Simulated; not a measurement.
# BSiCl+ (quartet): one geometry, many settings

Aim: run BSiCl+ (quartet) at one geometry under a spread of methods and options, and see what each costs and gives.

Program: an electronic-structure code, Gaussian basis. Level of theory: the settings change from run to run. These are calculated values, not measurements.

25 further runs of the same task are left out: 10 that didn't finish, 15 set aside as unsound or not needed. Runs told in other sessions of the task aren't counted.

**1. The system**

The geometry is a PBE0/def2-TZVP stationary point (not a proven minimum) of the parent state, kept for this charge and spin.

3 atoms, charge 1, spin multiplicity 4.

Atoms are counted from 1 here; the program's logs count them from 0.

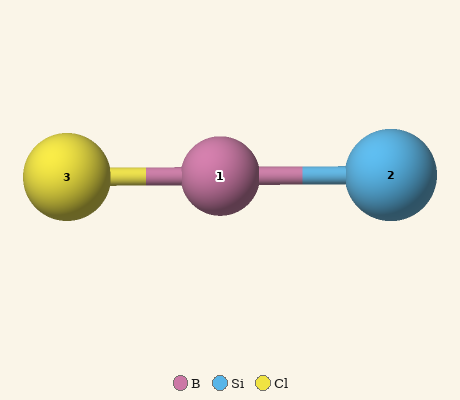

The geometry (boron pink, silicon blue, chlorine yellow); atoms are numbered from 1 in the order of the file.

**2. CCSD(T) on UHF/STO-3G**

Contents of in.yaml:

```yaml
crystal:
  periodic: [false, false, false]
  atoms:
    - {symbol: B, position_ang: [0.000000, 0.000000, 0.063696]}
    - {symbol: Si, position_ang: [0.000000, 0.000000, -1.817242]}
    - {symbol: Cl, position_ang: [0.000000, 0.000000, 1.753546]}
basis:
  gaussian: {orbitals: STO-3G}
total_charge: 1
magnetization: {spin_polarized: true, initial_magnetization: 3}
correlation: {method: ccsd_t, electrons: outside_noble_gas, diis_vectors: 4}
scf: {lower_state_search: full}
```

Run with:

```
$ dft run in.yaml --threads 1 --pin off --events-out ev --progress --plain --max-ram 2393MiB
```

Output:

```text
Functional definition: HF
  name "HF"
  cite "Fock, Z. Phys. 61, 126 (1930) doi:10.1007/BF01340294"
  parent pbe
  exchange = exact_x
  correlation = 0
253 factors; integrals over basis functions are off by at most 4.3e-5 eV
mean field evaluation 1: about -20792.8233 eV, gradient 1.5e1 eV
mean field evaluation 2: about -20792.8512 eV, gradient 1.5e1 eV
mean field evaluation 4: about -20795.8580 eV, gradient 2.0e0 eV
mean field evaluation 8: about -20796.0309 eV, gradient 1.4e-1 eV
mean field evaluation 16: about -20795.5597 eV, gradient 4.9e0 eV
mean field evaluation 32: about -20747.5671 eV, gradient 9.5e1 eV
mean field evaluation 64: about -20796.0309 eV, gradient 7.6e-5 eV
mean field evaluation 96: about -20796.0309 eV, gradient 3.8e-5 eV
mean field evaluation 128: about -20777.8120 eV, gradient 1.6e1 eV
mean field evaluation 160: about -20793.1934 eV, gradient 7.7e-4 eV
mean field -20796.03086585 eV, -764.2400382641 hartree, gradient 1.3e-6 eV, S^2 3.754338; 7 other end points of the search recorded, 0 dependent functions left out
determinant -20796.03086585 eV, -764.2400382641 hartree, with singles and doubles -20798.53222275 eV, -764.3319614345 hartree
determinant -20793.19341223 eV, -764.1357637667 hartree, with singles and doubles -20794.84496364 eV, -764.1964571615 hartree
11 core orbitals not correlated: weight in the atoms' cores, before any rotation towards them, 1.000 or more for the frozen orbitals, at most 0.000 for the correlated occupied ones
reference -20796.03086585 eV, -764.2400382641 hartree; 8, 5 occupied and 4, 7 virtual orbitals, 253 factors
second order -1.99745832 eV of doubles, -0.00000000 eV of singles
cycle   1  -2.50166274 eV  change   -3.1e-4 eV  update   1.1e-3
cycle   2  -2.50158365 eV  change    7.9e-5 eV  update   6.6e-4
cycle   3  -2.50170199 eV  change   -1.2e-4 eV  update   2.7e-4
cycle   4  -2.50174973 eV  change   -4.8e-5 eV  update   9.8e-5
cycle   5  -2.50191860 eV  change   -1.7e-4 eV  update   4.0e-5
cycle   6  -2.50194685 eV  change   -2.8e-5 eV  update   1.2e-5
cycle   7  -2.50196032 eV  change   -1.3e-5 eV  update   4.4e-6
perturbative correction -0.11014284 eV, -0.0040476748 hartree
Total energy: -20798.64296901 eV, -764.3360312846 hartree
```

Run time: 0.69 s. Hardware: 1 thread of Arm Neoverse V1, shared host.

From the report: ⟨S²⟩ of the determinant 3.754 (pure quartet: 3.75); correlation -2.6121 eV; T1 0.033; largest double amplitude 0.11.

**3. CCSDT on ROHF/STO-3G**

Contents of in.yaml:

```yaml
crystal:
  periodic: [false, false, false]
  atoms:
    - {symbol: B, position_ang: [0.000000, 0.000000, 0.063696]}
    - {symbol: Si, position_ang: [0.000000, 0.000000, -1.817242]}
    - {symbol: Cl, position_ang: [0.000000, 0.000000, 1.753546]}
basis:
  gaussian: {orbitals: STO-3G}
total_charge: 1
magnetization: {spin_polarized: false, initial_magnetization: 3}
hamiltonian: {pseudopotentials: {relativity: scalar}}
correlation: {method: ccsdt, electrons: outside_noble_gas}
output: {forces: true}
```

Launched as before.

Output:

```text
Functional definition: HF
  name "HF"
  cite "Fock, Z. Phys. 61, 126 (1930) doi:10.1007/BF01340294"
  parent pbe
  exchange = exact_x
  correlation = 0
384 factors; integrals over basis functions are off by at most 3.0e-8 eV
mean field evaluation 1: about -20834.8874 eV, gradient 1.7e1 eV
mean field evaluation 2: about -20834.9148 eV, gradient 1.7e1 eV
mean field evaluation 4: about -20837.7972 eV, gradient 4.0e0 eV
mean field evaluation 8: about -20838.1112 eV, gradient 2.3e-1 eV
mean field evaluation 16: about -20834.8874 eV, gradient 1.7e1 eV
mean field evaluation 32: about -20838.1095 eV, gradient 1.7e-6 eV
mean field evaluation 64: about -20833.4194 eV, gradient 3.7e0 eV
mean field evaluation 96: about -20833.1850 eV, gradient 2.6e-3 eV
mean field -20838.10951722 eV, -765.7864001800 hartree, gradient 1.7e-6 eV, S^2 3.750000; 3 other end points of the search recorded, 0 dependent functions left out
mean field evaluation 128: about -20838.0678 eV, gradient 7.7e-1 eV
determinant -20838.10951722 eV, -765.7864001800 hartree, with singles and doubles -20840.63298045 eV, -765.8791357432 hartree
determinant -20835.14611591 eV, -765.6774971905 hartree, with singles and doubles -20836.95305341 eV, -765.7439009187 hartree
11 core orbitals not correlated: weight in the atoms' cores, before any rotation towards them, 1.000 or more for the frozen orbitals, at most 0.000 for the correlated occupied ones
reference -20838.10951722 eV, -765.7864001800 hartree; 8, 5 occupied and 4, 7 virtual orbitals, 384 factors
second order -2.00075830 eV of doubles, -0.00915844 eV of singles
cycle   1  -2.21709871 eV  change   -2.1e-1 eV  update   1.0e-1
cycle   2  -2.45599246 eV  change   -2.4e-1 eV  update   5.3e-2
cycle   3  -2.63334663 eV  change   -1.8e-1 eV  update   3.4e-2
cycle   4  -2.66956316 eV  change   -3.6e-2 eV  update   1.4e-2
cycle   5  -2.66664092 eV  change    2.9e-3 eV  update   6.5e-3
cycle   6  -2.66927430 eV  change   -2.6e-3 eV  update   2.4e-3
cycle   7  -2.66915659 eV  change    1.2e-4 eV  update   1.0e-3
cycle   8  -2.66858019 eV  change    5.8e-4 eV  update   3.4e-4
cycle   9  -2.66873342 eV  change   -1.5e-4 eV  update   1.5e-4
cycle  10  -2.66878550 eV  change   -5.2e-5 eV  update   6.7e-5
cycle  11  -2.66877456 eV  change    1.1e-5 eV  update   3.2e-5
cycle  12  -2.66878302 eV  change   -8.5e-6 eV  update   1.4e-5
cycle  13  -2.66878022 eV  change    2.8e-6 eV  update   7.1e-6
cycle  14  -2.66878739 eV  change   -7.2e-6 eV  update   3.3e-6
cycle  15  -2.66879001 eV  change   -2.6e-6 eV  update   1.3e-6
cycle  16  -2.66879015 eV  change   -1.4e-7 eV  update   5.3e-7
the calculation of the forces begins
Total energy: -20840.77830738 eV, -765.8844764091 hartree
Relativity: scalar
Atom 0 at     0.000000     0.000000     0.063696 Å, force    -0.000000    -0.000000    -2.295270 eV/Å
Atom 1 at     0.000000     0.000000    -1.817242 Å, force     0.000000     0.000000     1.787041 eV/Å
Atom 2 at     0.000000     0.000000     1.753546 Å, force    -0.000000     0.000000     0.508229 eV/Å
Dipole moment:    -0.000000    -0.000000    -1.286505 e Å
```

Wall time 1.9 s (1 thread of Arm Neoverse V1, shared host).

From the report: correlation -2.6688 eV; T1 0.033; largest double amplitude 0.13.

**4. NEVPT2(5,4)/cc-pVDZ**

Contents of in.yaml:

```yaml
crystal:
  periodic: [false, false, false]
  atoms:
    - {symbol: B, position_ang: [0.000000, 0.000000, 0.063696]}
    - {symbol: Si, position_ang: [0.000000, 0.000000, -1.817242]}
    - {symbol: Cl, position_ang: [0.000000, 0.000000, 1.753546]}
basis:
  gaussian: {orbitals: cc-pVDZ}
total_charge: 1
magnetization: {spin_polarized: false, initial_magnetization: 3}
correlation: {method: sc_nevpt2, electrons: valence, active_space: {window: {electrons: 5, orbitals: 4}, states: [{multiplicity: 4, weights: [1, 0.5, 1]}], root: 0}}
scf: {lower_state_search: light}
```

Launched as before.

Output:

```text
Functional definition: HF
  name "HF"
  cite "Fock, Z. Phys. 61, 126 (1930) doi:10.1007/BF01340294"
  parent pbe
  exchange = exact_x
  correlation = 0
922 factors; integrals over basis functions are off by at most 2.0e-7 eV
mean field evaluation 1: about -21024.4033 eV, gradient 2.1e1 eV
mean field evaluation 2: about -21024.4728 eV, gradient 2.0e1 eV
mean field evaluation 4: about -21027.6827 eV, gradient 2.7e0 eV
mean field evaluation 8: about -21027.8840 eV, gradient 9.8e-1 eV
mean field evaluation 16: about -21027.9355 eV, gradient 8.7e-7 eV
mean field evaluation 32: about -21027.9355 eV, gradient 1.2e-6 eV
mean field -21027.93546066 eV, -772.7623749326 hartree, gradient 1.2e-6 eV, S^2 3.750000; 2 other end points of the search recorded, 0 dependent functions left out
reference -21027.93546066 eV, -772.7623749326 hartree; 19, 16 occupied and 31, 34 virtual orbitals, 922 factors
state -21026.62066321 eV, -772.7140570175 hartree
state -21023.00935096 eV, -772.5813437402 hartree
state -21021.51324513 eV, -772.5263628650 hartree
state -21026.62066321 eV, -772.7140570175 hartree; corrected -21034.45719698 eV, -773.0020443219 hartree
state -21023.00935096 eV, -772.5813437402 hartree; corrected -21030.49673440 eV, -772.8565000066 hartree
state -21021.51324513 eV, -772.5263628650 hartree; corrected -21028.74309468 eV, -772.7920549356 hartree
Total energy: -21034.45719698 eV, -773.0020443219 hartree
```

Wall time 2.8 s (1 thread of Arm Neoverse V1, shared host).

From the report: 3 determinants; active occupations (of the averaged states) 1.40, 1.40, 1.20, 1.00.

**5. CCSD(T) on ROHF/6-31++G****

Contents of in.yaml:

```yaml
crystal:
  periodic: [false, false, false]
  atoms:
    - {symbol: B, position_ang: [0.000000, 0.000000, 0.063696]}
    - {symbol: Si, position_ang: [0.000000, 0.000000, -1.817242]}
    - {symbol: Cl, position_ang: [0.000000, 0.000000, 1.753546]}
basis:
  gaussian: {orbitals: "6-31++G**"}
total_charge: 1
magnetization: {spin_polarized: false, initial_magnetization: 3}
correlation: {method: ccsd_t, electrons: valence, diis_vectors: 1}
```

Launched as before.

Output:

```text
Functional definition: HF
  name "HF"
  cite "Fock, Z. Phys. 61, 126 (1930) doi:10.1007/BF01340294"
  parent pbe
  exchange = exact_x
  correlation = 0
551 factors; integrals over basis functions are off by at most 7.0e-4 eV
mean field evaluation 1: about -21022.9263 eV, gradient 2.2e1 eV
mean field evaluation 2: about -21022.9883 eV, gradient 2.2e1 eV
mean field evaluation 4: about -21026.5306 eV, gradient 3.0e0 eV
mean field evaluation 8: about -21026.7661 eV, gradient 1.1e0 eV
mean field evaluation 16: about -21022.9263 eV, gradient 2.2e1 eV
mean field evaluation 32: about -21023.1730 eV, gradient 1.1e0 eV
mean field evaluation 64: about -21018.6966 eV, gradient 3.1e-3 eV
mean field evaluation 96: about -21023.4561 eV, gradient 1.4e-3 eV
mean field evaluation 128: about -21022.2320 eV, gradient 3.4e-1 eV
mean field evaluation 160: about -21023.1905 eV, gradient 1.3e-1 eV
mean field evaluation 192: about -21023.4554 eV, gradient 1.6e-1 eV
mean field -21026.82070647 eV, -772.7214084719 hartree, gradient 7.1e-6 eV, S^2 3.750000; 3 other end points of the search recorded, 0 dependent functions left out
mean field evaluation 224: about -21023.4323 eV, gradient 1.2e0 eV
determinant -21026.82070647 eV, -772.7214084719 hartree, with singles and doubles -21033.94950790 eV, -772.9833870922 hartree
determinant -21023.45608575 eV, -772.5977609409 hartree, with singles and doubles -21030.40881620 eV, -772.8532690722 hartree
11 core orbitals not correlated: weight in the atoms' cores, before any rotation towards them, 1.000 or more for the frozen orbitals, at most 0.000 for the correlated occupied ones
reference -21026.82070647 eV, -772.7214084719 hartree; 8, 5 occupied and 46, 49 virtual orbitals, 551 factors
second order -6.32635016 eV of doubles, -0.01788435 eV of singles
cycle   1  -7.13721398 eV  change   -1.3e-1 eV  update   1.9e-2
cycle   2  -7.15273458 eV  change   -1.6e-2 eV  update   7.0e-3
cycle   3  -7.15747754 eV  change   -4.7e-3 eV  update   3.5e-3
cycle   4  -7.16220650 eV  change   -4.7e-3 eV  update   2.1e-3
cycle   5  -7.16422970 eV  change   -2.0e-3 eV  update   1.1e-3
cycle   6  -7.16504406 eV  change   -8.1e-4 eV  update   3.7e-4
cycle   7  -7.16490493 eV  change    1.4e-4 eV  update   1.4e-4
cycle   8  -7.16500440 eV  change   -9.9e-5 eV  update   9.0e-5
cycle   9  -7.16502625 eV  change   -2.2e-5 eV  update   6.0e-5
cycle  10  -7.16511374 eV  change   -8.7e-5 eV  update   3.9e-5
cycle  11  -7.16511128 eV  change    2.5e-6 eV  update   1.8e-5
cycle  12  -7.16513071 eV  change   -1.9e-5 eV  update   1.2e-5
cycle  13  -7.16513433 eV  change   -3.6e-6 eV  update   8.0e-6
cycle  14  -7.16514737 eV  change   -1.3e-5 eV  update   5.8e-6
cycle  15  -7.16514884 eV  change   -1.5e-6 eV  update   3.2e-6
perturbative correction -0.32249151 eV, -0.0118513446 hartree
Total energy: -21034.30834683 eV, -772.9965741796 hartree
```

It took 4.9 s on 1 thread of Arm Neoverse V1, shared host.

From the report: correlation -7.4876 eV; T1 0.036; largest double amplitude 0.07.

**6. NEVPT2(5,5)/cc-pVDZ**

in.yaml: that of step 5 with these lines changed.

```diff
@@ -7,5 +7,6 @@
 basis:
-  gaussian: {orbitals: "6-31++G**"}
+  gaussian: {orbitals: cc-pVDZ}
 total_charge: 1
 magnetization: {spin_polarized: false, initial_magnetization: 3}
-correlation: {method: ccsd_t, electrons: valence, diis_vectors: 1}
+correlation: {method: sc_nevpt2, electrons: valence, active_space: {window: {electrons: 5, orbitals: 5}}}
+accuracy: high
```

Same command.

Output:

```text
Functional definition: HF
  name "HF"
  cite "Fock, Z. Phys. 61, 126 (1930) doi:10.1007/BF01340294"
  parent pbe
  exchange = exact_x
  correlation = 0
993 factors; integrals over basis functions are off by at most 3.7e-9 eV
mean field evaluation 1: about -21024.4009 eV, gradient 2.1e1 eV
mean field evaluation 2: about -21024.4751 eV, gradient 2.0e1 eV
mean field evaluation 4: about -21027.6816 eV, gradient 2.7e0 eV
mean field evaluation 8: about -21027.8839 eV, gradient 9.8e-1 eV
mean field evaluation 16: about -21027.9355 eV, gradient 2.2e-8 eV
mean field evaluation 32: about -21027.9350 eV, gradient 9.8e-2 eV
mean field -21027.93546071 eV, -772.7623749347 hartree, gradient 3.7e-8 eV, S^2 3.750000; 2 other end points of the search recorded, 0 dependent functions left out
reference -21027.93546071 eV, -772.7623749347 hartree; 19, 16 occupied and 31, 34 virtual orbitals, 993 factors
state -21028.26761676 eV, -772.7745814443 hartree
state -21028.26761676 eV, -772.7745814443 hartree; corrected -21034.36219574 eV, -772.9985530906 hartree
state -21028.22418183 eV, -772.7729852401 hartree
state -21028.22418183 eV, -772.7729852401 hartree; corrected -21034.34234289 eV, -772.9978235118 hartree
state -21028.26761676 eV, -772.7745814443 hartree; corrected -21034.36219574 eV, -772.9985530906 hartree
2 active orbitals were swapped for others, from the solution at -21028.22416595 eV, -772.7729846562 hartree to that at -21028.26760619 eV, -772.7745810558 hartree; typed "places" are swapped only where nearly empty or full, and so, without "given_window_search", are "orbital_numbers", "shells" and a window whose orbitals a file names under [Active]
Total energy: -21034.36219574 eV, -772.9985530906 hartree
```

Wall time 13 s (1 thread of Arm Neoverse V1, shared host).

From the report: 17 determinants; active occupations 1.98, 1.01, 1.00, 0.99, 0.02.

**7. All runs side by side**

| level | correlated | functions | energy (eV) | time |
| --- | --- | --- | --- | --- |
| CCSD(T) on UHF/STO-3G | outside noble gas | 23 | -20798.6430 | 0.69 s |
| CCSDT on ROHF/STO-3G (relativity set) | outside noble gas | 23 | -20840.7783 | 1.9 s |
| NEVPT2(5,4)/cc-pVDZ (lowest root of an average) | valence | 50 | -21034.4572 | 2.8 s |
| CCSD(T) on ROHF/6-31++G** | valence | 65 | -21034.3083 | 4.9 s |
| NEVPT2(5,5)/cc-pVDZ | valence | 50 | -21034.3622 | 13 s |

**8. Results**

| quantity | value |
| --- | --- |
| runs | 5 |
| quickest | CCSD(T) on UHF/STO-3G, 0.69 s |
| slowest | NEVPT2(5,5)/cc-pVDZ, 13 s |

In words: Total energies in different bases, with other cores or another treatment of relativity can't be set against each other. NEVPT2(5,5)/cc-pVDZ took 19 times as long as CCSD(T) on UHF/STO-3G; the jobs differ in more than the method.
